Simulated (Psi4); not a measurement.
# H2O2 (hydrogen peroxide) at wB97X/def2-TZVPP

What is the energy change on altering one bond length of H2O2 (hydrogen peroxide) at wB97X/def2-TZVPP? 

Program for the calculation: Psi4 1.11.

**What is known from experiment.**

Hydrogen peroxide is a twisted chain in which a single O–O bond joins two hydroxyl groups turned out of a common plane. In the gas the O–O bond is 1.4518 ± 0.0006 Å long and the O–H bond 0.962 ± 0.001 Å, with an H–O–O angle of 100.0 ± 0.1° and a dihedral angle of 113.7 ± 0.2° [2]. These are equilibrium parameters, fitted to the rotational constants of HOOH, HOOD and DOOD after coupled-cluster corrections for vibration [2]. They can be compared directly with a computed minimum, though they are not wholly independent of theory.

The measured rotational constants describe the vibrating molecule. For the ground state of HOOH, A, B and C are 301730.35, 26168.41 and 25158.11 MHz, and for DOOD 165084.51, 23328.73 and 22018.50 MHz, all quoted from earlier work [2]. Vibrational averaging places them below the constants of the static equilibrium structure, so a calculation at the minimum should give larger ones.

The two hydroxyl groups can also tunnel through the trans barrier between mirror-image forms, which splits the ground state. In HOOD, studied by submillimetre and far-infrared spectroscopy in a flowing gas of mixed isotopologues at room temperature, the splitting is 173461.54 ± 0.02 MHz [2], or roughly 6 cm⁻¹. The fit includes interaction between the two sublevels and gives each its own constants: A, B and C are 212836.71, 24848.38 and 23397.99 MHz in the lower, and 212665.34, 24812.97 and 23447.92 MHz in the upper, with fit uncertainties below 0.1 MHz [2]. A static calculation has no such splitting; it appears only when the torsional motion is solved on the potential. It also depends strongly on isotope, and in HOOH is roughly twice as large.

The infrared bands belong to H₂O₂ in ices and are doubtful as frequencies of the free molecule. After electron-irradiated water ice had been warmed to 170 K and most of the water had sublimed, the residue showed the asymmetric bend at 1389 cm⁻¹, the symmetric bend at 1454 cm⁻¹ and their combination at 2848 cm⁻¹ [3]. In the crystalline water ice at 12 K the combination band lay at 2851 ± 2 cm⁻¹ and was about 45 cm⁻¹ wide [3]. Hydrogen bonding stiffens the bends, the asymmetric one most, and so puts them well above their gas-phase positions. H₂¹⁸O₂, formed at 10 K in an ice grown from acetylene, ¹⁸O₂ and hydrogen atoms, absorbed at 832 and 1384 cm⁻¹ in reflection–absorption spectra [1]; the lower band is probably the O–O stretch.

Sources

[1] "Formation of complex molecules in translucent clouds: Acetaldehyde, vinyl alcohol, ketene, and ethanol via nonenergetic processing of C2H2 ice" (2020, arXiv:2002.06971)
[2] "Accidental Interaction in the Torsional Spectrum of Singly Deuterated Hydrogen Peroxide HOOD" (2021, arXiv:2105.09186)
[3] "Formation of Hydrogen, Oxygen, and Hydrogen Peroxide in Electron Irradiated Crystalline Water Ice" (2005, arXiv:astro-ph/0511548)

This is context; the session makes no direct comparison.

## (1) The molecule

H2O2: 4 atoms, total charge 0, spin state singlet. SMILES: `OO`. Geometry: relaxed at PBE0-D4/def2-TZVP.

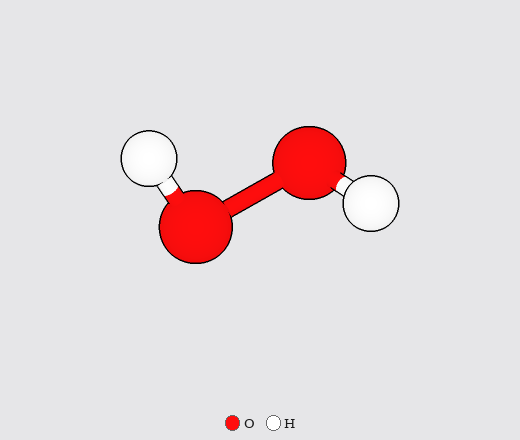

The structure, seen from a chosen angle (oxygen red, hydrogen white).

## (2) Energy and gradient at wB97X/def2-TZVPP

Input file h2o2.inp:

```
memory 1.6 GB

molecule {
  0 1
  O     -0.486800    -0.581100     0.030600
  O      0.048300     0.728400     0.206900
  H      0.186400    -1.117000     0.467400
  H      0.252100     0.969800    -0.704900
  units angstrom
  symmetry c1
}

set globals {
  basis                def2-TZVPP
  puream               true
  e_convergence        1e-09
  d_convergence        1e-08
  scf_type             pk
  dft_radial_points    99
  dft_spherical_points 590
}

e, wfn = gradient("wb97x", return_wfn=True)
oeprop(wfn, "WIBERG_LOWDIN_INDICES", "MULLIKEN_CHARGES", "QUADRUPOLE", title="WB97X")
print_variables()
```

Command:

```
$ psi4 h2o2.inp h2o2.out -n 1
```

h2o2.out:

```text
[...]
  Running in c1 symmetry.
[...]
  Nuclear repulsion =   37.283118773714371
[...]
  Multiplicity = 1
[...]
  Nalpha       = 9
  Nbeta        = 9
[...]
    Number of basis functions: 90
[...]
   @RKS iter   1:  -151.49307652840653   -5.25926e-01   5.27936e-03 DIIS/ADIIS
[...]
   @RKS iter  12:  -151.57831354270141   -3.41061e-13   2.02901e-09 DIIS
[...]
    Orbital Energies [Eh]
    ---------------------
    Doubly Occupied:
       1A    -19.255405     2A    -19.255397     3A     -1.261141
       4A     -1.023930     5A     -0.654718     6A     -0.614501
       7A     -0.542055     8A     -0.434197     9A     -0.394891
[...]
  @RKS Final Energy:  -151.57831354270141
   => Energetics <=
    Nuclear Repulsion Energy =             37.2831187737143708
    One-Electron Energy =                -282.3502198779283958
    Two-Electron Energy =                 106.2071835595012885
    DFT Exchange-Correlation Energy =     -12.7183959979886758
    Empirical Dispersion Energy =           0.0000000000000000
    VV10 Nonlocal Energy =                  0.0000000000000000
    Total Energy =                       -151.5783135427014088
[...]
  -Total Gradient:
     Atom            X                  Y                   Z
    ------   -----------------  -----------------  -----------------
       1       -0.003372768714     0.000829539728    -0.002319924148
       2       -0.000037119914     0.000323741650     0.004174247886
       3        0.002786272937    -0.001644346532     0.001739703100
       4        0.000619610656     0.000492417466    -0.003591830949
[...]
 Multipole Moments:
 ------------------------------------------------------------------------------------
     Multipole            Electronic (a.u.)      Nuclear  (a.u.)        Total (a.u.)
 ------------------------------------------------------------------------------------
 L = 1.  Multiply by 2.5417464519 to convert [e a0] to [Debye]
 Dipole X            :         -0.1690677            0.7731780            0.6041102
 Dipole Y            :          0.0567919           -0.2596362           -0.2028443
 Dipole Z            :          0.0915847           -0.4187680           -0.3271833
 Magnitude           :                                                    0.7163406
 L = 2.  Multiply by 1.3450342976 to convert [e a0^2] to [Debye ang]
 Quadrupole XX       :        -14.3948716            5.3516746           -9.0431970
 Quadrupole XY       :        -10.4772334            9.8329006           -0.6443328
[...]
  Mulliken Charges: (a.u.)
   Center  Symbol    Alpha    Beta     Spin     Total
       1     O     4.10320  4.10320  0.00000 -0.20639
       2     O     4.10319  4.10319  0.00000 -0.20638
       3     H     0.39681  0.39681  0.00000  0.20639
       4     H     0.39681  0.39681  0.00000  0.20639
   Total alpha =  9.00000, Total beta =  9.00000, Total charge =  0.00000
  Wiberg Bond Indices using Orthogonal Lowdin Orbitals:
[...]
```

Run time: 17 s. Hardware: 1 thread of AMD EPYC 7R43 (Zen 3), shared host; peak memory 0.94 GiB.

## (3) The distorted shape, same level

Input file job.in:

```
memory 1600 MB

molecule m {
  O     -1.93770249    -0.28791300    -0.60255429
  O     -0.92651004     2.18668336    -0.26939558
  H      0.35224495    -2.11082408     0.88325799
  H     -0.54138386     2.64286324    -1.99244786
  units bohr
  symmetry c1
  no_reorient
  no_com
}

set puream true
set e_convergence 1e-09
set d_convergence 1e-08
set scf_type pk
set dft_radial_points 99
set dft_spherical_points 590

result, w = gradient("wb97x/def2-TZVPP", return_wfn=True)
oeprop(w, "QUADRUPOLE", "MAYER_INDICES", "DIPOLE")
print_variables()
```

Command:

```
$ psi4 -i job.in -o job.out -n 1
```

job.out:

```text
[...]
  Running in c1 symmetry.
[...]
  Nuclear repulsion =   34.752696510179867
[...]
  Multiplicity = 1
[...]
  Nalpha       = 9
  Nbeta        = 9
[...]
    Number of basis functions: 90
[...]
   @RKS iter   1:  -151.26854848745742   -6.13222e-01   6.19544e-03 ADIIS/DIIS
[...]
   @RKS iter  14:  -151.43735965096403   -4.54747e-12   2.96989e-09 DIIS
[...]
    Orbital Energies [Eh]
    ---------------------
    Doubly Occupied:
       1A    -19.288595     2A    -19.264988     3A     -1.244210
       4A     -0.976656     5A     -0.632991     6A     -0.559542
       7A     -0.534700     8A     -0.412852     9A     -0.379506
[...]
  @RKS Final Energy:  -151.43735965096403
   => Energetics <=
    Nuclear Repulsion Energy =             34.7526965101798666
    One-Electron Energy =                -277.3910994894030182
    Two-Electron Energy =                 103.7615029889469440
    DFT Exchange-Correlation Energy =     -12.5604596606877923
    Empirical Dispersion Energy =           0.0000000000000000
    VV10 Nonlocal Energy =                  0.0000000000000000
    Total Energy =                       -151.4373596509639981
[...]
  -Total Gradient:
     Atom            X                  Y                   Z
    ------   -----------------  -----------------  -----------------
       1       -0.076442546952     0.020304469885    -0.048121245570
       2        0.017595019427     0.022690543883     0.008219507320
       3        0.061658573919    -0.044767391560     0.041800681528
       4       -0.002813831580     0.001767365991    -0.001898740126
[...]
 Multipole Moments:
 ------------------------------------------------------------------------------------
     Multipole            Electronic (a.u.)      Nuclear  (a.u.)        Total (a.u.)
 ------------------------------------------------------------------------------------
 L = 1.  Multiply by 2.5417464519 to convert [e a0] to [Debye]
 Dipole X            :         23.7518560          -23.1028392            0.6490169
 Dipole Y            :        -15.8182806           15.7222020           -0.0960785
 Dipole Z            :          7.7724757           -8.0847888           -0.3123131
 Magnitude           :                                                    0.7266316
 L = 2.  Multiply by 1.3450342976 to convert [e a0^2] to [Debye ang]
 Quadrupole XX       :        -47.6958207           37.3220673          -10.3737533
 Quadrupole XY       :         13.6000915          -13.9190854           -0.3189939
[...]
```

Run time: 18 s. Hardware: 1 thread of AMD EPYC 7R43 (Zen 3), shared host; peak memory 0.91 GiB.

## (4) What came out

Level: wB97X/def2-TZVPP.

| quantity | value |
| --- | --- |
| first shape: total energy | -151.57831 Eh |
| first shape: dipole moment | 1.82 D |
| first shape: HOMO energy | -10.75 eV |
| first shape: LUMO energy | 3.09 eV |
| first shape: HOMO–LUMO gap | 13.84 eV |
| first shape: largest force on an atom | 0.215 eV/Å |
| distorted shape: total energy | -151.43736 Eh |
| distorted shape: dipole moment | 1.85 D |
| distorted shape: HOMO energy | -10.33 eV |
| distorted shape: LUMO energy | -1.42 eV |
| distorted shape: HOMO–LUMO gap | 8.90 eV |
| distorted shape: largest force on an atom | 4.761 eV/Å |
| energy change with the O1–H3 bond stretched from 0.965 to 1.737 Å | 3.836 eV |

With the O1–H3 bond stretched from 0.965 to 1.737 Å the energy rises by 3.84 eV (370 kJ/mol). The first shape isn't relaxed at this level, so the change isn't measured from a minimum. A restricted reference can't describe the breaking bond well at this length.
